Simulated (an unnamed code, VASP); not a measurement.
## BAs in two plane-wave programs

One calculation is typed for both programs; each brings its own data sets and cutoff. How far apart do they land? The cell comes out of the VASP series on this material, whose earlier steps may have relaxed, scaled or displaced it; both programs get it as it stands.

Method: plane waves, with VASP 6.6.1 beside it; relaxation of cell and atoms at HSE06 and single point at HSE06, in the unnamed code.

## Step 1: The starting structure

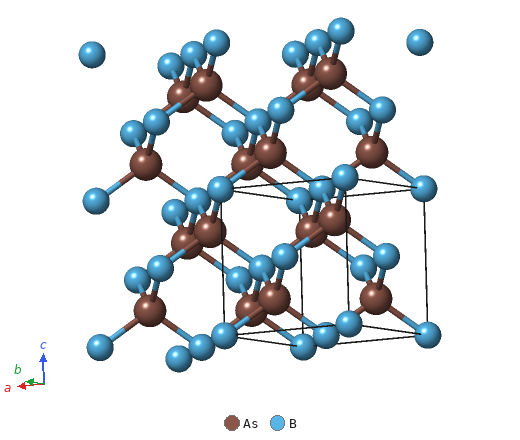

The cell as given, from a free direction (arsenic brown, boron blue). 2×1×2 cells are drawn. This picture shows the conventional cell, with its axes. Bonds to atoms that aren't drawn are left out. Some periodic images of atoms are drawn too.

## Step 2: unnamed code: relaxation of cell and atoms, HSE06

The unnamed code runs on its default PAW (the set named soft_2) files.

The relaxed volume is the usual yardstick between codes: its relative difference is about their pressure difference at one cell divided by the bulk modulus.

Input file input.yaml:

```yaml
crystal:
  lattice:
    - [0.0, 2.3862458446, 2.3862458446]
    - [2.3862458446, 0.0, 2.3862458446]
    - [2.3862458446, 2.3862458446, 0.0]
  atoms:
    - { symbol: As, position: [0.75, 0.75, 0.75] }
    - { symbol: B, position: [0.0, 0.0, 0.0] }
hamiltonian:
  xc: { exchange: pbe, correlation: pbe, exx: { coeff: 0.25, omega: 0.2 } }
  pseudopotentials: { kind: paw }
kpoints:
  mp_grid: { grid: [5, 5, 5] }
scf:
  occupations: { method: gaussian, width: 0.03 }
relax:
  f_tol: 0.01
  max_steps: 60
  cell: { stress_tol: 0.05 }
output:
  forces: true
  stress: true
```

Command:

```sh
> dft run input.yaml --threads 4 --pin off --max-ram 9216MiB --backend cpu --events-out ev --progress --plain --runs-dir out
```

Numbers of over 12 decimals in the logs are rounded to 6 here.

The log of the run:

```text
Engine: dft, aarch64-unknown-linux-gnu
Pseudopotentials: kind: paw
Pseudopotential: As, paw, valence charge 15, recommended cutoff 420 eV (normal), As.paw
Pseudopotential: B, paw, valence charge 3, recommended cutoff 420 eV (normal), B.paw
Functional definition: unnamed
  parameter a_1 = 0.25
  parameter omega_1 = 0.2/angstrom
  exchange = pbe_x + (-a_1)*pbe_x_sr(omega_1) + a_1*exact_x_sr(omega_1)
  correlation = pbe_c
Crystal: 2 atoms, lattice volume = 27.175 Å³
Basis set: ecut = 420 eV, 531 PW (Γ), exchange–correlation on 48×48×48 points (8 copies of the dense FFT grid, shifted against one another)
Bands: 13, of which v1, the nominal top of the filled ones, is band 9 counted from 1 (8 counted from 0)
Symmetry: 24 space group operations
Space group: F-43m (ITA 216), of the structure as read, at distance tolerance 3.0e-5 Å
k-points: 10 of 125 (time reversal used)
Non-local potential: As, projectors of the file, l = 0: 2, l = 1: 2, l = 2: 3, l = 3: 1
Non-local potential: B, projectors of the file, l = 0: 2, l = 1: 2, l = 2: 1
PAW form: soft (Blöchl's): semilocal exchange-correlation on the pseudo side does not see the compensation charge
PAW frozen core: As, regenerated for the run's functional, and the local potential with it (the file was generated under x = pbe(κ = 0.804, μ = 0.219515), c = pbe(β = 0.066725))
PAW frozen core: B, regenerated for the run's functional, and the local potential with it (the file was generated under x = pbe(κ = 0.804, μ = 0.219515), c = pbe(β = 0.066725))
PAW one-centre angular grid: As, 590 points (default); XC on 64 Gauss nodes
PAW one-centre angular grid: B, 110 points (default); XC on 64 Gauss nodes
Initial density: superposition of atomic densities (neutral atoms: chi_scale 0, normalization atom), corrected by the library's trained network
Initial wavefunctions: pseudopotential atomic-orbital guess
Functional: x = pbe(κ = 0.804, μ = 0.219515), c = pbe(β = 0.066725), warm-up for x = pbe(κ = 0.804, μ = 0.219515) + 0.25 (exact − pbe) at short range (hse, ω = 0.2 Å⁻¹), c = pbe(β = 0.066725)
SCF iter   1: F=—  HF=-5012.041751 eV  |F-HF|=—  |Δ(HF+E_count)|=         —  Δρ=1.26e-3  dr2=3.36e-4  ethr=1.77e-3  ⟨swp⟩=5.5  Hψ=522  notcnv=0
preconditioner: auto → none  [insulator: Δε(μ)=1.180 eV  Ē_g=12.440 eV  σ=0.030 eV  W_gap=1.00  n_scr=8 (ndim 8)  ℏωp=20.1 eV  f_vac=0.000  D(μ)=0.00/eV (n_scr^D=0)]
SCF iter   2: F=-5012.041928 eV  HF=-5012.041887 eV  |F-HF|=4.10e-5  |Δ(HF+E_count)|=   1.36e-4  Δρ=5.75e-4  dr2=7.06e-5  ethr=1.87e-6  ⟨swp⟩=4.0  Hψ=352  notcnv=0
SCF 1 stopped early in 2 iterations: F = -5012.041928 eV  dr2 = 7.06e-5
  greatest PAW one-centre occupation: 0.999 electrons in one spin orbital (limit 2), on the As atom at site 0 (counted from 0), in its partial waves of l = 2
Initial density: handed on by an earlier stage of this run
Initial wavefunctions: those handed on with the density
Functional: x = pbe(κ = 0.804, μ = 0.219515) + 0.25 (exact − pbe) at short range (hse, ω = 0.2 Å⁻¹), c = pbe(β = 0.066725)
Exchange kernel: α = 0.2500, screened, ω = 0.2000 Å⁻¹, Wigner–Seitz truncation, v(0) = 1111.4358 eV·Å³, q-mesh 5×5×5, nearest image of the exchange supercell L = 16.87 Å, pair-density grid 15×15×15, without the augmentation charges, whose exchange is taken in its separable form by FFT convolution over the k-point mesh (sized by the pseudopotential files, 20×20×20 at the most), smooth part of the exact exchange by density-matrix convolution
Frozen-core exchange: fock
SCF iter   1: F=—  HF=-5013.448069 eV  |F-HF|=—  |Δ(HF+E_count)|=         —  Δρ=6.57e-3  dr2=6.54e-3  ethr=3.92e-6  ⟨swp⟩=5.5  Hψ=562  notcnv=0
preconditioner: auto → none  [insulator: Δε(μ)=1.816 eV  Ē_g=14.142 eV  σ=0.030 eV  W_gap=1.00  n_scr=8 (ndim 8)  ℏωp=20.1 eV  f_vac=0.001  D(μ)=0.00/eV (n_scr^D=0)]
SCF iter   2: F=—  HF=-5013.440461 eV  |F-HF|=—  |Δ(HF+E_count)|=   7.61e-3  Δρ=3.02e-3  dr2=1.73e-3  ethr=3.92e-6  ⟨swp⟩=4.0  Hψ=426  notcnv=0
SCF iter   3: F=—  HF=-5013.440146 eV  |F-HF|=—  |Δ(HF+E_count)|=   3.15e-4  Δρ=1.31e-3  dr2=3.68e-4  ethr=3.92e-6  ⟨swp⟩=2.8  Hψ=234  notcnv=0
SCF iter   4: F=—  HF=-5013.443944 eV  |F-HF|=—  |Δ(HF+E_count)|=   3.80e-3  Δρ=9.81e-4  dr2=9.48e-5  ethr=8.66e-7  ⟨swp⟩=4.0  Hψ=420  notcnv=0
iter 5 solved again at ethr=4.44e-8 eV; its pass at ethr=5.18e-7 eV (dr2=8.00e-6 eV) is discarded
SCF iter   5: F=—  HF=-5013.443884 eV  |F-HF|=—  |Δ(HF+E_count)|=   6.00e-5  Δρ=2.92e-4  dr2=9.35e-6  ethr=4.44e-8  ⟨swp⟩=2.0  Hψ=491  notcnv=0
SCF iter   6: F=-5013.443879 eV  HF=-5013.443879 eV  |F-HF|=2.64e-7  |Δ(HF+E_count)|=   5.29e-6  Δρ=4.89e-5  dr2=1.71e-6  ethr=4.38e-8  ⟨swp⟩=3.0  Hψ=270  notcnv=0
SCF 2 stopped early in 6 iterations: F = -5013.443879 eV  dr2 = 1.71e-6
hybrid outer 1: dexx = +4.312e-3 eV, tail = 5.29e-5 eV
Exchange kernel: α = 0.2500, screened, ω = 0.2000 Å⁻¹, Wigner–Seitz truncation, v(0) = 1111.4358 eV·Å³, q-mesh 5×5×5, nearest image of the exchange supercell L = 16.87 Å, pair-density grid 15×15×15, without the augmentation charges, whose exchange is taken in its separable form by FFT convolution over the k-point mesh (sized by the pseudopotential files, 20×20×20 at the most), smooth part of the exact exchange by density-matrix convolution
Frozen-core exchange: fock
SCF iter   1: F=—  HF=-5013.444124 eV  |F-HF|=—  |Δ(HF+E_count)|=         —  Δρ=1.02e-4  dr2=1.70e-6  ethr=1.47e-6  ⟨swp⟩=4.3  Hψ=303  notcnv=0
preconditioner: auto → none  [insulator: Δε(μ)=1.854 eV  Ē_g=14.147 eV  σ=0.030 eV  W_gap=1.00  n_scr=8 (ndim 8)  ℏωp=20.1 eV  f_vac=0.001  D(μ)=0.00/eV (n_scr^D=0)]
SCF iter   2: F=—  HF=-5013.444124 eV  |F-HF|=—  |Δ(HF+E_count)|=   1.41e-7  Δρ=1.23e-5  dr2=8.14e-8  ethr=8.21e-9  ⟨swp⟩=4.0  Hψ=357  notcnv=0
SCF iter   3: F=—  HF=-5013.444125 eV  |F-HF|=—  |Δ(HF+E_count)|=   6.82e-7  Δρ=1.27e-5  dr2=2.83e-8  ethr=8.47e-11  ⟨swp⟩=4.0  Hψ=364  notcnv=0
SCF iter   4: F=-5013.444125 eV  HF=-5013.444125 eV  |F-HF|=1.33e-10  |Δ(HF+E_count)|=   7.21e-9  Δρ=1.37e-6  dr2=1.73e-9  ethr=8.47e-11  ⟨swp⟩=3.0  Hψ=251  notcnv=0
SCF 3 stopped early in 4 iterations: F = -5013.444125 eV  dr2 = 1.73e-9
hybrid outer 2: dexx = +8.416e-7 eV, tail = 2.41e-8 eV, Δε = 2.69e-3 eV (about 1.02e-4 eV left of the loop's levels)
Exchange kernel: α = 0.2500, screened, ω = 0.2000 Å⁻¹, Wigner–Seitz truncation, v(0) = 1111.4358 eV·Å³, q-mesh 5×5×5, nearest image of the exchange supercell L = 16.87 Å, pair-density grid 15×15×15, without the augmentation charges, whose exchange is taken in its separable form by FFT convolution over the k-point mesh (sized by the pseudopotential files, 20×20×20 at the most), smooth part of the exact exchange by density-matrix convolution
Frozen-core exchange: fock
SCF iter   1: F=—  HF=-5013.444125 eV  |F-HF|=—  |Δ(HF+E_count)|=         —  Δρ=2.31e-6  dr2=1.36e-9  ethr=6.68e-10  ⟨swp⟩=5.8  Hψ=357  notcnv=0
SCF iter   2: F=—  HF=-5013.444125 eV  |F-HF|=—  |Δ(HF+E_count)|=  3.35e-10  Δρ=1.72e-7  dr2=3.56e-11  ethr=6.47e-12  ⟨swp⟩=4.0  Hψ=347  notcnv=0
SCF iter   3: F=-5013.444125 eV  HF=-5013.444125 eV  |F-HF|=9.09e-12  |Δ(HF+E_count)|=  2.72e-10  Δρ=2.03e-7  dr2=1.18e-11  ethr=1.00e-12  ⟨swp⟩=3.4  Hψ=258  notcnv=0
SCF 4 converged in 3 iterations: F = -5013.444125 eV  dr2 = 1.18e-11
  Residual-converged pass: ⟨swp⟩=4.0  Hψ=368  notcnv=0  max |occ|·‖R‖ = 9.0e-9 eV (tolerance 1.0e-8 eV)  dr2=1.19e-11  dr2_onsite=2.77e-12  max |Δocc| = 0.0e0
hybrid outer 3: dexx = +3.628e-10 eV, tail = 3.65e-11 eV, Δε = 5.28e-5 eV (about 3.81e-6 eV left of the loop's levels)
relax step   1: F+E_penalty+E_count = -5013.44412460 eV  Δ(F+E_penalty+E_count) = +0.000e0 eV  max|allowed force component| = 2.761e-16 eV/Å  Δτ_max = 0.0000 Å  P = +0.077 GPa  Ω = 27.175 Å³  (15 SCF iters, accepted)
[...]
relax step   2: F+E_penalty+E_count = -5013.44412122 eV  Δ(F+E_penalty+E_count) = +3.382e-6 eV  max|allowed force component| = 8.450e-17 eV/Å  Δτ_max = 0.0000 Å  P = +0.018 GPa  Ω = 27.186 Å³  energy of the carried Pulay correction = -6.606e-6 eV  (9 SCF iters, accepted)
[...]
relax step   3: F+E_penalty+E_count = -5013.44412122 eV  Δ(F+E_penalty+E_count) = -4.547e-12 eV  max|allowed force component| = 9.339e-17 eV/Å  Δτ_max = 0.0000 Å  P = +0.019 GPa  Ω = 27.186 Å³  stress off target by 1.86e-2 GPa  SCF on the basis re-selected at this cell (its energy is not comparable with the rows above)  (4 SCF iters)
basis re-selected at this cell: Δ(F+E_penalty+E_count) = -4.547e-12 eV, ΔP = +0.001 GPa vs the last step (what re-selecting the basis moved, of the pressure what is left beyond the Pulay correction that the steps carried, after the strain that the cell walked since its last selection, with what the two solves' SCF thresholds leave and, on support functions, any second-order correction that the steps lacked; it is no  [...]
hybrid SCF converged: 2 outer / 4 inner (+0 warm-up), last move |dexx| = 0.00e0 eV, tail = 3.17e-13 eV
Stability not checked: this state was not tested for a lower state beside it, because the functional holds exact exchange (a hybrid, or Hartree-Fock), whose exchange loop this test does not read (fock_operator; see scf.lower_state_search)
Free energy (F): -5013.444121 eV
Frozen-core exchange: fock
Harris-Foulkes:  -5013.444121 eV  (|F-HF|=9.09e-13)
Internal energy: -5013.444121 eV  (E = F + TS)
E sigma→0 (E₀):  -5013.444121 eV
Fermi energy:    11.700754 eV
--- Per-component energies (eV) ---
  E_band       = -256.653559
  E_kinetic    = 151.334942
  E_local      = -1691.558309  (includes V_loc(G=0)·N_el)
  E_nonlocal   = -658.790870
  E_hartree    = 940.206844
  E_xc         = -90.223454
  E_vxc        = -94.643755  (∫ρ·V_xc dr)
  E_exx        = -66.993456  (= α·E_x^exact, valence–valence)
  E_paw        = -1869.471916  (= ΣΔE_a)
  E_vpaw       = 290.577656  (= ΣTr[D̂ρ^β])
  E_aug_tail   = 0.000007  (compensation charges beyond the density's cutoff)
  E_ewald      = -1727.175200
  E_core_change = -0.772710  (= ΣΔE_core)
  E_smearing   = -0.000000  (= −TS)
  E_closure    = -0.000000  (closes the sum)
  Σ components = -5013.444121   (vs F -5013.444121, Δ=-9.09e-13)
--- Forces (eV/Å), atoms counted from 1 ---
  atom   1  As     0.00000000     0.00000000     0.00000000
  atom   2  B     -0.00000000     0.00000000     0.00000000
  max |Σ_I F_I| component: 2.02e-16 eV/Å
--- Stress (GPa, compression-positive) ---
        0.018640       0.000000       0.000000
        0.000000       0.018640       0.000000
        0.000000       0.000000       0.018640
  P = ⅓ Tr σ = 0.0186 GPa (0.186 kbar)
--- Band table (eV; the first three rows and the last of 10) ---
  k-point 0: bands = [... 5 lower, -6.2026, 10.7733, 10.7733, 10.7733, 14.9199, 14.9199]
  k-point 1: bands = [... 5 lower, -5.4845, 6.6859, 9.8329, 9.8329, 14.9202, 16.1231]
  k-point 2: bands = [... 5 lower, -3.6015, 2.0194, 8.9005, 8.9005, 14.4470, 16.5593]
  k-point 9: bands = [... 5 lower, -2.0412, 2.3014, 4.7946, 6.2367, 16.1335, 17.0770]
  guard bands above this table: 2 of the run's 13 bands. The solve was not asked for them (output.publish_guard_bands: true or output.eigenvalues: true publishes all)
--- Relaxed structure (2 steps of the walk, 2 accepted, 1 SCFs on fresh bases) ---
  F+E_penalty+E_count = -5013.44412122 eV   max|allowed force component| = 9.339e-17 eV/Å   (the final SCF, on the basis selected at the relaxed cell)
  cell:  # Å, volume = 27.1862 Å³
    - [0, 2.386564, 2.386564]
    - [2.386564, 0, 2.386564]
    - [2.386564, 2.386564, 0]
  atoms:
    - { symbol: As, position: [0.750000, 0.750000, 0.750000] }
    - { symbol: B, position: [0, 0, 0] }
```

Wall time 8.9 s (4 threads of Arm Neoverse V2, shared host); peak memory 0.65 GiB.

## Step 3: VASP: relaxation of cell and atoms, HSE06

The same cell, functional, mesh and smearing now go to VASP, with its own data sets and cutoff.

Lines of VASP's logs that name or quote its potential files are left out.

Input file INCAR:

```
SYSTEM = BAs
PREC = Accurate
ENCUT = 450
EDIFF = 1E-06
NELM = 100
ISMEAR = 0
SIGMA = 0.03
LREAL = .FALSE.
ALGO = Normal
LHFCALC = .TRUE.
AEXX = 0.25
GGA = PE
HFSCREEN = 0.2
LASPH = .TRUE.
NBANDS = 10
PRECFOCK = Fast
LORBIT = 11
LWAVE = .FALSE.
LCHARG = .FALSE.
KPAR = 4
IBRION = 2
NSW = 50
ISIF = 3
EDIFFG = -0.004
```

Input file POSCAR:

```
BAs
1.0
    0.0000000000      2.3862458446      2.3862458446
    2.3862458446      0.0000000000      2.3862458446
    2.3862458446      2.3862458446      0.0000000000
As B
1 1
Direct
    0.7500000000      0.7500000000      0.7500000000
    0.0000000000      0.0000000000      0.0000000000
```

Input file KPOINTS:

```
Automatic mesh
0
Gamma
5 5 5
0 0 0
```

PAW data sets: As and B (PBE family, release 64).

Command:

```sh
> mpirun -np 4 vasp_std
```

The log of the run:

```text
[banner, memory and clock lines left out]
running    4 mpi-ranks, on    1 nodes
 distrk:  each k-point on    1 cores,    4 groups
 distr:  one band on    1 cores,    1 groups

 POSCAR found type information on POSCAR AsB
 POSCAR found :  2 types and       2 ions
 LDA part: xc-table for (Slater+PW92), standard interpolation
 found WAVECAR, reading the header
 POSCAR, INCAR and KPOINTS ok, starting setup
 FFT: planning ... GRIDC
 FFT: planning ... GRID_SOFT
 FFT: planning ... GRID
 reading WAVECAR
 the WAVECAR file was read successfully
 initial charge from wavefunction
 entering main loop
       N       E                     dE             d eps       ncg     rms          rms(c)
DAV:   1    -0.132378835741E+02   -0.13238E+02   -0.49826E-01   204   0.479E+00    0.248E+00
DAV:   2    -0.132410119778E+02   -0.31284E-02   -0.70529E-03   230   0.635E-01    0.161E+00
DAV:   3    -0.132403188786E+02    0.69310E-03   -0.63289E-04   228   0.129E-01    0.939E-01
DAV:   4    -0.132401028018E+02    0.21608E-03   -0.16538E-04   228   0.697E-02    0.530E-01
DAV:   5    -0.132400279572E+02    0.74845E-04   -0.22541E-05   210   0.357E-02    0.305E-01
DAV:   6    -0.132400025255E+02    0.25432E-04   -0.88223E-06   246   0.239E-02    0.176E-01
DAV:   7    -0.132399954861E+02    0.70394E-05   -0.35420E-06   214   0.148E-02    0.101E-01
DAV:   8    -0.132399939377E+02    0.15484E-05   -0.10589E-06   120   0.816E-03    0.584E-02
DAV:   9    -0.132399937289E+02    0.20880E-06   -0.44353E-07   110   0.528E-03
   1 F= -.13239994E+02 E0= -.13239994E+02  d E =-.132400E+02
 curvature:   0.00 expect dE= 0.000E+00 dE for cont linesearch  0.000E+00
 trial: gam= 0.00000 g(F)=  0.368E-45 g(S)=  0.345E-06 ort = 0.000E+00 (trialstep = 0.100E+01)
 search vector abs. value=  0.345E-06
 reached required accuracy - stopping structural energy minimisation
```

Hardware: 4 MPI ranks of AMD EPYC 7R43 (Zen 3), shared host.

Parts of OUTCAR (step 3):

```text
ion  position               nearest neighbor table
   1  0.750  0.750  0.750-   2 2.07   2 2.07   2 2.07   2 2.07
   2  0.000  0.000  0.000-   1 2.07   1 2.07   1 2.07   1 2.07

  LATTYP: Found a face centered cubic cell.
 ALAT       =     4.7724916892

 Subroutine GETGRP returns: Found 24 space group operations
 (whereof 24 operations were pure point group operations)

The static configuration has the point symmetry T_d .

 Found     10 irreducible k-points:

   k-points           NKPTS =     10   k-points in BZ     NKDIM =    125   number of bands    NBANDS=     10

   dimension x,y,z NGX =    24 NGY =   24 NGZ =   24
   dimension x,y,z NGXF=    48 NGYF=   48 NGZF=   48

   ENCUT  =  450.0 eV  33.07 Ry    5.75 a.u.   5.84  5.84  5.84*2*pi/ulx,y,z

   NELECT =       8.0000    total number of electrons

 k-points in reciprocal lattice and weights: Automatic mesh
   0.00000000  0.00000000  0.00000000       0.008
   0.20000000  0.00000000  0.00000000       0.064
   0.40000000  0.00000000  0.00000000       0.064
   0.20000000  0.20000000  0.00000000       0.048
   0.40000000  0.20000000  0.00000000       0.192
  -0.40000000  0.20000000  0.00000000       0.192
  -0.20000000  0.20000000  0.00000000       0.096
   0.40000000  0.40000000  0.00000000       0.048
  -0.40000000  0.40000000  0.00000000       0.096
  -0.40000000  0.40000000  0.20000000       0.192

  exchange ACFDT corr.  =         0.00000000  see jH, gK, PRB 81, 115126

 average (electrostatic) potential at core
       1 -45.0433       2 -23.7960

 E-fermi :   5.9313

 k-point     1 :       0.0000    0.0000    0.0000
  band No.  band energies     occupation
      1     -11.2452      2.00000
      2       5.7364      2.00000
      3       5.7364      2.00000
      4       5.7364      2.00000
      5       9.8801      0.00000
      6       9.8801      0.00000
      7       9.8801      0.00000
      8      11.6897      0.00000
      9      16.4048      0.00000
    ...

 k-point     2 :       0.2000    0.0000    0.0000
  band No.  band energies     occupation
      1     -10.5275      2.00000
      2       1.6542      2.00000
      3       4.7985      2.00000
      4       4.7985      2.00000
      5       9.8869      0.00000
      6      11.0782      0.00000
      7      11.0782      0.00000
      8      14.2168      0.00000
      9      17.9640      0.00000
    ...

 k-point     3 :       0.4000    0.0000    0.0000
  band No.  band energies     occupation
      1      -8.6483      2.00000
      2      -3.0092      2.00000
      3       3.8679      2.00000
      4       3.8679      2.00000
      5       9.4153      0.00000
      6      11.5101      0.00000
      7      11.5101      0.00000
      8      15.8248      0.00000
      9      19.1349      0.00000
    ...

  Total       -0.0021844     -0.0021844     -0.0021844      0.0000000     -0.0000000      0.0000000
  in kB       -0.1287860     -0.1287860     -0.1287860      0.0000000     -0.0000000      0.0000000
  external PRESSURE =      -0.1287860 kB  Pullay stress =       0.0000000 kB

  energy-cutoff  :      450.00
  volume of cell :       27.18
      direct lattice vectors                 reciprocal lattice vectors
     0.000000000  2.386245845  2.386245845    -0.209534152  0.209534152  0.209534152
     2.386245845  0.000000000  2.386245845     0.209534152 -0.209534152  0.209534152
     2.386245845  2.386245845  0.000000000     0.209534152  0.209534152 -0.209534152

 POSITION                                       TOTAL-FORCE (eV/Angst)
 -----------------------------------------------------------------------------------
      3.57937      3.57937      3.57937         0.000000     -0.000000      0.000000
      0.00000      0.00000      0.00000        -0.000000      0.000000     -0.000000
 -----------------------------------------------------------------------------------
    total drift:                               -0.000002     -0.000001     -0.000001

  FREE ENERGIE OF THE ION-ELECTRON SYSTEM (eV)
  ---------------------------------------------------
  free  energy   TOTEN  =       -13.2399937289 eV

  energy  without entropy=      -13.2399937289  energy(sigma->0) =      -13.23999373

 reached required accuracy - stopping structural energy minimisation

 total charge
# of ion       s       p       d       tot
------------------------------------------
    1        1.184   1.707   0.093   2.984
    2        0.653   1.182   0.000   1.835
--------------------------------------------------
tot          1.837   2.889   0.093   4.819

[... 3 further parts left out ...]
```

(Continued in part 2 of 2.)

[Lines on the potential files, build, host, timing and source positions are cut from VASP's logs without a mark.]

[Logs are printed without paths, hosts, clocks, repeated set-up lines and the standing remarks that a program may print on its own settings, such as how far it seeks lower states.]

[Hosts, paths, dates, database ids (printed as entryN), source tags and the programs' standing remarks are cut or masked in the printed files.]
